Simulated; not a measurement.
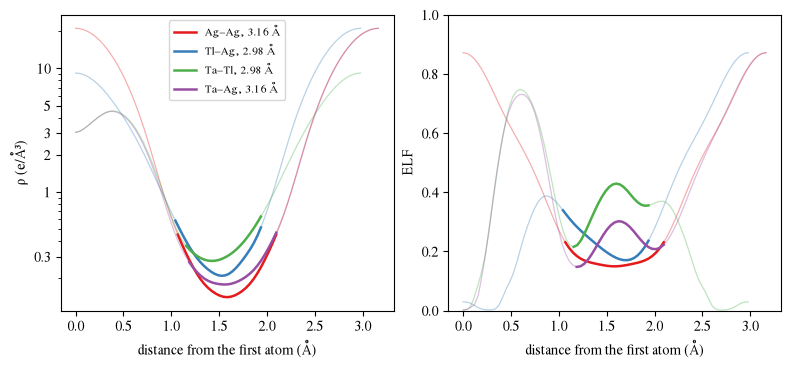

TaTl₃Ag₃. Valence electron density and ELF along straight lines between neighbouring atoms. Thin, pale parts lie inside the atomic spheres.

Space group R-3m; a structure from a database of computed crystals, not necessarily the ambient phase; a generated structure, not necessarily the stable one; computed without spin polarisation.

The calculation used DFT PBE, scalar-relativistic, plane waves, PAW.

The density is the valence pseudo-density of a PAW calculation; it isn't the true density close to the nuclei.

Question: What can be read from the curves?

Answer: Ag–Ag (3.16 Å): ρ at the midpoint is about 0.14 e/Å³; the ELF is about 0.15 at the midpoint: no localised pair shows between them.
Tl–Ag (2.98 Å): the density is about 0.21 e/Å³ at the midpoint; the ELF is about 0.20 at the midpoint: no shared electron pair shows on this line.
Ta–Tl (2.98 Å): the density is about 0.28 e/Å³ at the midpoint; the ELF is about 0.40 at the midpoint.
Ta–Ag (3.16 Å): ρ is about 0.18 e/Å³ halfway; the ELF is about 0.30 at the midpoint; no localised pair shows between them.

The PBE single point behind this (7 atoms in its input) needed 3.8 min of wall time on one thread of Intel Xeon at 2.5 GHz (Skylake/Cascade Lake), with a peak memory of 0.91 GiB. The command was `dft run input.yaml --threads 1 --pin off --max-ram 2560MiB --backend cpu --events-out ev --progress --plain --runs-dir out`. The host was shared, and the program was a development build.
